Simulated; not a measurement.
# ZrH (quartet): B2PLYP, RPA-PBE over vertical spin and charge gaps, def2-TZVPP

How well do these functionals follow the top wave-function level for ZrH (quartet) over vertical spin and charge gaps?

The runs use an electronic-structure code, Gaussian basis; def2-TZVPP, all electrons in the functionals, frozen cores in the correlation of double hybrids and RPA.

Plan: B2PLYP, RPA-PBE, at charge 0, quartet; charge 0, doublet; charge 0, sextet; charge 1, triplet; charge 1, quintet.

16 further runs of the same task are left out: 10 for a known fault of the program, 1 that didn't finish, 5 set aside as unsound or not needed.

## 1. The geometry

The geometry is a PBE0/def2-TZVP stationary point (not a proven minimum). No spin-orbit coupling is included. Elements past krypton take def2 core potentials.

2 atoms, charge 0, spin multiplicity 4.

Atoms are counted from 1 here; the program's logs count them from 0.

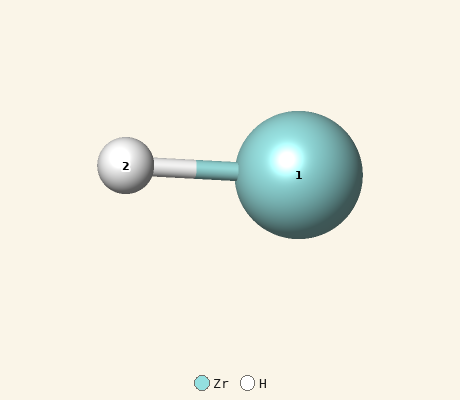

The geometry (zirconium light teal, hydrogen white); atoms are numbered from 1 in the order of the file.

No dispersion term is added.

The geometry shown and the zero of energy belong to the point charge 0, quartet. The yardstick, UCCSD(T), and other wave-function levels (R restricted, U unrestricted, valence and pair active spaces) come from earlier runs.

## 2. B2PLYP, charge 0, quartet

in.yaml

```yaml
crystal:
  periodic: [false, false, false]
  atoms:
    - {symbol: Zr, position_ang: [0.000000, 0.000000, 0.000000]}
    - {symbol: H, position_ang: [0.000000, 0.000000, 1.858985]}
basis:
  gaussian: {orbitals: def2-TZVPP}
magnetization: {spin_polarized: true, initial_magnetization: 3}
hamiltonian: {xc: {name: B2PLYP}}
correlation: {electrons: outside_noble_gas}
```

On the command line:

```bash
$ dft run in.yaml --threads 1 --pin off --events-out ev --progress --plain --max-ram 2560MiB --backend cpu
```

The program printed:

```text
Functional definition: B2PLYP
  name "B2PLYP"
  cite "Grimme, J. Chem. Phys. 124, 034108 (2006) doi:10.1063/1.2148954"
  cite "Becke, Phys. Rev. A 38, 3098 (1988) doi:10.1103/PhysRevA.38.3098"
  cite "Lee, Yang & Parr, Phys. Rev. B 37, 785 (1988) doi:10.1103/PhysRevB.37.785"
  parameter a = 0.53
  parameter c = 0.27
  exchange = (1 - a)*b88_x + a*exact_x
  correlation = (1 - c)*lyp_c + c*(mp2_os + mp2_ss)
446 factors; integrals over basis functions are off by at most 1.3e-3 eV
mean field evaluation 1: about -1285.8614 eV, gradient 1.3e1 eV
mean field evaluation 2: about -1285.8616 eV, gradient 1.3e1 eV
mean field evaluation 4: about -1287.0718 eV, gradient 1.5e0 eV
mean field evaluation 8: about -1287.1375 eV, gradient 1.2e-1 eV
mean field evaluation 16: about -1287.1380 eV, gradient 1.1e-3 eV
mean field evaluation 32: about -1287.6559 eV, gradient 7.1e-1 eV
mean field evaluation 64: about -1287.5930 eV, gradient 4.0e-1 eV
mean field -1287.65689012 eV, -47.3205179066 hartree, gradient 5.1e-6 eV, S^2 3.755397; 8 other end points of the search recorded, 0 dependent functions left out
4 core orbitals not correlated: weight in the atoms' cores, before any rotation towards them, 0.999 or more for the frozen orbitals, at most 0.000 for the correlated occupied ones
reference -1287.65700312 eV, -47.3205220594 hartree; 4, 1 occupied and 62, 65 virtual orbitals, 446 factors
second order -1.89228932 eV of doubles, -0.00000000 eV of singles
Total energy: -1288.16792124 eV, -47.3392979539 hartree
```

It took 7.5 s on 1 thread of AMD EPYC 7R13, shared host.

From the report: ⟨S²⟩ of the determinant 3.755 (pure quartet: 3.75).

## 3. B2PLYP, charge 0, doublet

Edit in.yaml of step 2 so:

```diff
@@ -7,3 +7,3 @@
   gaussian: {orbitals: def2-TZVPP}
-magnetization: {spin_polarized: true, initial_magnetization: 3}
+magnetization: {spin_polarized: true, initial_magnetization: 1}
 hamiltonian: {xc: {name: B2PLYP}}
```

Launched as before.

The program printed, cut to the lines that bear on the results:

```text
Functional definition: B2PLYP
  name "B2PLYP"
  cite "Grimme, J. Chem. Phys. 124, 034108 (2006) doi:10.1063/1.2148954"
  cite "Becke, Phys. Rev. A 38, 3098 (1988) doi:10.1103/PhysRevA.38.3098"
  cite "Lee, Yang & Parr, Phys. Rev. B 37, 785 (1988) doi:10.1103/PhysRevB.37.785"
[...]
446 factors; integrals over basis functions are off by at most 1.3e-3 eV
[...]
mean field -1287.45341668 eV, -47.3130403958 hartree, gradient 2.9e-6 eV, S^2 1.469438; 9 other end points of the search recorded, 0 dependent functions left out
4 core orbitals not correlated: weight in the atoms' cores, before any rotation towards them, 0.999 or more for the frozen orbitals, at most 0.000 for the correlated occupied ones
reference -1287.45352838 eV, -47.3130445006 hartree; 3, 2 occupied and 63, 64 virtual orbitals, 446 factors
second order -2.31356341 eV of doubles, -0.00000000 eV of singles
Total energy: -1288.07819050 eV, -47.3360004101 hartree
```

It took 10 s on 1 thread of AMD EPYC 7R13, shared host.

From the report: ⟨S²⟩ of the determinant 1.469 (pure doublet: 0.75). The determinant is far from a pure spin state, so its energy mixes those of several spin states (harmless only where they are near-degenerate, as at dissociation).

From charge 0, quartet: +2.1 kcal/mol.

## 4. B2PLYP, charge 0, sextet

Edit in.yaml of step 3 so:

```diff
@@ -7,3 +7,3 @@
   gaussian: {orbitals: def2-TZVPP}
-magnetization: {spin_polarized: true, initial_magnetization: 1}
+magnetization: {spin_polarized: true, initial_magnetization: 5}
 hamiltonian: {xc: {name: B2PLYP}}
```

The command is unchanged.

The program printed, cut to the lines that bear on the results:

```text
Functional definition: B2PLYP
  name "B2PLYP"
  cite "Grimme, J. Chem. Phys. 124, 034108 (2006) doi:10.1063/1.2148954"
  cite "Becke, Phys. Rev. A 38, 3098 (1988) doi:10.1103/PhysRevA.38.3098"
  cite "Lee, Yang & Parr, Phys. Rev. B 37, 785 (1988) doi:10.1103/PhysRevB.37.785"
[...]
446 factors; integrals over basis functions are off by at most 1.3e-3 eV
[...]
mean field -1284.24280980 eV, -47.1950527690 hartree, gradient 3.9e-6 eV, S^2 8.752034; 6 other end points of the search recorded, 0 dependent functions left out
4 core orbitals not correlated: weight in the atoms' cores, before any rotation towards them, 0.997 or more for the frozen orbitals, at most 0.003 for the correlated occupied ones
reference -1284.24293772 eV, -47.1950574699 hartree; 5, 0 occupied and 61, 66 virtual orbitals, 446 factors
second order -1.22463827 eV of doubles, -0.00000000 eV of singles
Total energy: -1284.57359005 eV, -47.2072087190 hartree
```

It took 2.9 s on 1 thread of AMD EPYC 7R13, shared host.

From the report: ⟨S²⟩ of the determinant 8.752 (pure sextet: 8.75).

From charge 0, quartet: +82.9 kcal/mol.

## 5. B2PLYP, charge 1, triplet

Edit in.yaml of step 4 so:

```diff
@@ -7,3 +7,4 @@
   gaussian: {orbitals: def2-TZVPP}
-magnetization: {spin_polarized: true, initial_magnetization: 5}
+total_charge: 1
+magnetization: {spin_polarized: true, initial_magnetization: 2}
 hamiltonian: {xc: {name: B2PLYP}}
```

The command is unchanged.

The program printed, cut to the lines that bear on the results:

```text
Functional definition: B2PLYP
  name "B2PLYP"
  cite "Grimme, J. Chem. Phys. 124, 034108 (2006) doi:10.1063/1.2148954"
  cite "Becke, Phys. Rev. A 38, 3098 (1988) doi:10.1103/PhysRevA.38.3098"
  cite "Lee, Yang & Parr, Phys. Rev. B 37, 785 (1988) doi:10.1103/PhysRevB.37.785"
[...]
446 factors; integrals over basis functions are off by at most 1.3e-3 eV
[...]
mean field -1281.35077786 eV, -47.0887725556 hartree, gradient 1.1e-6 eV, S^2 2.009649; 8 other end points of the search recorded, 0 dependent functions left out
4 core orbitals not correlated: weight in the atoms' cores, before any rotation towards them, 0.999 or more for the frozen orbitals, at most 0.000 for the correlated occupied ones
reference -1281.35088824 eV, -47.0887766119 hartree; 3, 1 occupied and 63, 65 virtual orbitals, 446 factors
second order -1.48805441 eV of doubles, -0.00000000 eV of singles
Total energy: -1281.75266293 eV, -47.1035415595 hartree
```

It took 19 s on 1 thread of AMD EPYC 7R13, shared host.

From the report: ⟨S²⟩ of the determinant 2.010 (pure triplet: 2.00).

From charge 0, quartet: +147.9 kcal/mol.

## 6. B2PLYP, charge 1, quintet

Edit in.yaml of step 5 so:

```diff
@@ -8,3 +8,3 @@
 total_charge: 1
-magnetization: {spin_polarized: true, initial_magnetization: 2}
+magnetization: {spin_polarized: true, initial_magnetization: 4}
 hamiltonian: {xc: {name: B2PLYP}}
```

Launched as before.

The program printed, cut to the lines that bear on the results:

```text
Functional definition: B2PLYP
  name "B2PLYP"
  cite "Grimme, J. Chem. Phys. 124, 034108 (2006) doi:10.1063/1.2148954"
  cite "Becke, Phys. Rev. A 38, 3098 (1988) doi:10.1103/PhysRevA.38.3098"
  cite "Lee, Yang & Parr, Phys. Rev. B 37, 785 (1988) doi:10.1103/PhysRevB.37.785"
[...]
446 factors; integrals over basis functions are off by at most 1.3e-3 eV
[...]
mean field -1278.73669230 eV, -46.9927066832 hartree, gradient 1.6e-6 eV, S^2 6.002016; 12 other end points of the search recorded, 0 dependent functions left out
4 core orbitals not correlated: weight in the atoms' cores, before any rotation towards them, 0.998 or more for the frozen orbitals, at most 0.002 for the correlated occupied ones
reference -1278.73681673 eV, -46.9927112559 hartree; 4, 0 occupied and 62, 66 virtual orbitals, 446 factors
second order -0.66601507 eV of doubles, -0.00000000 eV of singles
Total energy: -1278.91664080 eV, -46.9993196685 hartree
```

Wall time 23 s (1 thread of AMD EPYC 7R13, shared host).

From the report: ⟨S²⟩ of the determinant 6.002 (pure quintet: 6.00).

From charge 0, quartet: +213.3 kcal/mol.

## 7. RPA-PBE, charge 0, quartet

in.yaml

```yaml
crystal:
  periodic: [false, false, false]
  atoms:
    - {symbol: Zr, position_ang: [0.000000, 0.000000, 0.000000]}
    - {symbol: H, position_ang: [0.000000, 0.000000, 1.858985]}
basis:
  gaussian: {orbitals: def2-TZVPP}
magnetization: {spin_polarized: true, initial_magnetization: 3}
hamiltonian: {xc: {name: PBE}}
correlation: {method: rpa, electrons: outside_noble_gas}
```

Launched as before.

The program printed, cut to the lines that bear on the results:

```text
Functional definition: PBE
  name "PBE"
  cite "Perdew, Burke & Ernzerhof, Phys. Rev. Lett. 77, 3865 (1996) doi:10.1103/PhysRevLett.77.3865"
  parent pbe
[...]
446 factors; integrals over basis functions are off by at most 1.3e-3 eV
[...]
mean field -1292.75939219 eV, -47.5080313991 hartree, gradient 6.9e-6 eV, S^2 3.754781; 11 other end points of the search recorded, 0 dependent functions left out
4 core orbitals not correlated: weight in the atoms' cores, before any rotation towards them, 0.999 or more for the frozen orbitals, at most 0.000 for the correlated occupied ones
reference -1279.14035049 eV, -47.0075408479 hartree; 4, 1 occupied and 62, 65 virtual orbitals, 446 factors
Total energy: -1283.64033488 eV, -47.1729122243 hartree
```

Run time: 17 s. Hardware: 1 thread of AMD EPYC 7R13, shared host.

From the report: ⟨S²⟩ of the determinant 3.755 (pure quartet: 3.75).

## 8. RPA-PBE, charge 0, doublet

Edit in.yaml of step 7 so:

```diff
@@ -7,3 +7,3 @@
   gaussian: {orbitals: def2-TZVPP}
-magnetization: {spin_polarized: true, initial_magnetization: 3}
+magnetization: {spin_polarized: true, initial_magnetization: 1}
 hamiltonian: {xc: {name: PBE}}
```

Same command.

The program printed, cut to the lines that bear on the results:

```text
Functional definition: PBE
  name "PBE"
  cite "Perdew, Burke & Ernzerhof, Phys. Rev. Lett. 77, 3865 (1996) doi:10.1103/PhysRevLett.77.3865"
  parent pbe
[...]
446 factors; integrals over basis functions are off by at most 1.3e-3 eV
[...]
mean field -1292.62089782 eV, -47.5029418250 hartree, gradient 6.0e-6 eV, S^2 1.523925; 8 other end points of the search recorded, 0 dependent functions left out
4 core orbitals not correlated: weight in the atoms' cores, before any rotation towards them, 1.000 or more for the frozen orbitals, at most 0.000 for the correlated occupied ones
reference -1278.66183150 eV, -46.9899555996 hartree; 3, 2 occupied and 63, 64 virtual orbitals, 446 factors
Total energy: -1283.52611254 eV, -47.1687146305 hartree
```

Run time: 15 s. Hardware: 1 thread of AMD EPYC 7R13, shared host.

From the report: ⟨S²⟩ of the determinant 1.524 (pure doublet: 0.75). The determinant is far from a pure spin state, so its energy mixes those of several spin states (harmless only where they are near-degenerate, as at dissociation).

From charge 0, quartet: +2.6 kcal/mol.

## 9. RPA-PBE, charge 0, sextet

Edit in.yaml of step 8 so:

```diff
@@ -7,3 +7,3 @@
   gaussian: {orbitals: def2-TZVPP}
-magnetization: {spin_polarized: true, initial_magnetization: 1}
+magnetization: {spin_polarized: true, initial_magnetization: 5}
 hamiltonian: {xc: {name: PBE}}
```

Launched as before.

The program printed, cut to the lines that bear on the results:

```text
Functional definition: PBE
  name "PBE"
  cite "Perdew, Burke & Ernzerhof, Phys. Rev. Lett. 77, 3865 (1996) doi:10.1103/PhysRevLett.77.3865"
  parent pbe
[...]
446 factors; integrals over basis functions are off by at most 1.3e-3 eV
[...]
mean field -1289.49308532 eV, -47.3879968356 hartree, gradient 2.2e-6 eV, S^2 8.750760; 13 other end points of the search recorded, 0 dependent functions left out
4 core orbitals not correlated: weight in the atoms' cores, before any rotation towards them, 0.998 or more for the frozen orbitals, at most 0.002 for the correlated occupied ones
reference -1276.43740223 eV, -46.9082093315 hartree; 5, 0 occupied and 61, 66 virtual orbitals, 446 factors
Total energy: -1280.19941384 eV, -47.0464607082 hartree
```

It took 14 s on 1 thread of AMD EPYC 7R13, shared host.

From the report: ⟨S²⟩ of the determinant 8.751 (pure sextet: 8.75).

From charge 0, quartet: +79.3 kcal/mol.

## 10. RPA-PBE, charge 1, triplet

Edit in.yaml of step 9 so:

```diff
@@ -7,3 +7,4 @@
   gaussian: {orbitals: def2-TZVPP}
-magnetization: {spin_polarized: true, initial_magnetization: 5}
+total_charge: 1
+magnetization: {spin_polarized: true, initial_magnetization: 2}
 hamiltonian: {xc: {name: PBE}}
```

Launched as before.

The program printed, cut to the lines that bear on the results:

```text
Functional definition: PBE
  name "PBE"
  cite "Perdew, Burke & Ernzerhof, Phys. Rev. Lett. 77, 3865 (1996) doi:10.1103/PhysRevLett.77.3865"
  parent pbe
[...]
446 factors; integrals over basis functions are off by at most 1.3e-3 eV
[...]
mean field -1285.99427999 eV, -47.2594181113 hartree, gradient 2.7e-8 eV, S^2 2.004000; 22 other end points of the search recorded, 0 dependent functions left out
4 core orbitals not correlated: weight in the atoms' cores, before any rotation towards them, 1.000 or more for the frozen orbitals, at most 0.000 for the correlated occupied ones
reference -1273.29020284 eV, -46.7925518871 hartree; 3, 1 occupied and 63, 65 virtual orbitals, 446 factors
Total energy: -1276.99831750 eV, -46.9288225874 hartree
```

Wall time 46 s (1 thread of AMD EPYC 7R13, shared host).

From the report: ⟨S²⟩ of the determinant 2.004 (pure triplet: 2.00).

From charge 0, quartet: +153.2 kcal/mol.

## 11. RPA-PBE, charge 1, quintet

Edit in.yaml of step 10 so:

```diff
@@ -8,3 +8,3 @@
 total_charge: 1
-magnetization: {spin_polarized: true, initial_magnetization: 2}
+magnetization: {spin_polarized: true, initial_magnetization: 4}
 hamiltonian: {xc: {name: PBE}}
```

Launched as before.

The program printed, cut to the lines that bear on the results:

```text
Functional definition: PBE
  name "PBE"
  cite "Perdew, Burke & Ernzerhof, Phys. Rev. Lett. 77, 3865 (1996) doi:10.1103/PhysRevLett.77.3865"
  parent pbe
[...]
446 factors; integrals over basis functions are off by at most 1.3e-3 eV
[...]
mean field -1283.34935522 eV, -47.1622189189 hartree, gradient 3.2e-6 eV, S^2 6.000728; 15 other end points of the search recorded, 0 dependent functions left out
4 core orbitals not correlated: weight in the atoms' cores, before any rotation towards them, 0.998 or more for the frozen orbitals, at most 0.001 for the correlated occupied ones
reference -1271.38076097 eV, -46.7223811930 hartree; 4, 0 occupied and 62, 66 virtual orbitals, 446 factors
Total energy: -1274.22667826 eV, -46.8269667243 hartree
```

Wall time 20 s (1 thread of AMD EPYC 7R13, shared host).

From the report: ⟨S²⟩ of the determinant 6.001 (pure quintet: 6.00).

From charge 0, quartet: +217.1 kcal/mol.

## 12. Against the wave-function levels

No level is safe as a reference over these points; UCCSD(T) serves as a yardstick only. It comes from earlier runs at the same points. Energies in kcal/mol, counted from charge 0, quartet; blanks weren't run or aren't comparable.

| level | quartet to doublet | quartet to sextet | ionisation to the triplet cation | ionisation to the quintet cation |
| --- | --- | --- | --- | --- |
| UCCSD(T) | -0.4 | 80.2 | 145.3 | 210.1 |
| B2PLYP | 2.1 | 82.9 | 147.9 | 213.3 |
| RPA-PBE | 2.6 | 79.3 | 153.2 | 217.1 |

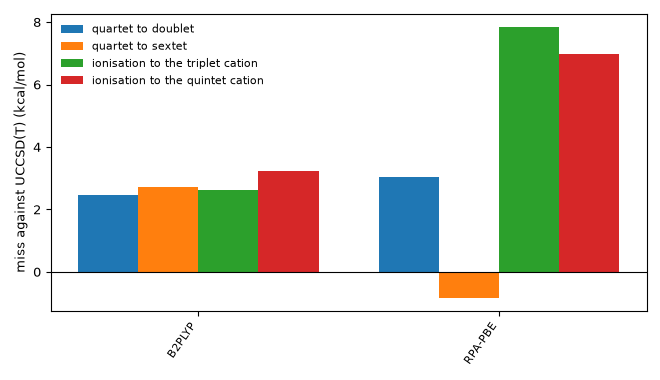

Misses of the gaps against UCCSD(T).

Largest miss and mean time a point (UCCSD(T) took 40 s a point; shared hosts):

| level | largest miss (kcal/mol) | where | time a point |
| --- | --- | --- | --- |
| B2PLYP | +3.2 | ionisation to the quintet cation | 12 s |
| RPA-PBE | +7.8 | ionisation to the triplet cation | 22 s |

## 13. Outcome

| quantity | value |
| --- | --- |
| quartet to doublet, UCCSD(T) | -0.4 kcal/mol |
| quartet to sextet, UCCSD(T) | 80.2 kcal/mol |
| ionisation to the triplet cation, UCCSD(T) | 145.3 kcal/mol |
| ionisation to the quintet cation, UCCSD(T) | 210.1 kcal/mol |
| largest miss, B2PLYP | +3.2 kcal/mol (ionisation to the quintet cation) |
| largest miss, RPA-PBE | +7.8 kcal/mol (ionisation to the triplet cation) |

**Reading.** Of the functionals, B2PLYP keep the smallest largest miss at the points compared (at most 3.2 kcal/mol) and RPA-PBE strays most (7.8 kcal/mol, at ionisation to the triplet cation). B2PLYP, RPA-PBE clearly break the spin symmetry at some points (⟨S²⟩ up to 0.77 above the pure value), so energy there is bought with a mixed spin. Functionals and the yardstick converge differently with the basis, so part of each miss in def2-TZVPP is the basis. The yardstick itself may be off where one determinant is a poor start.
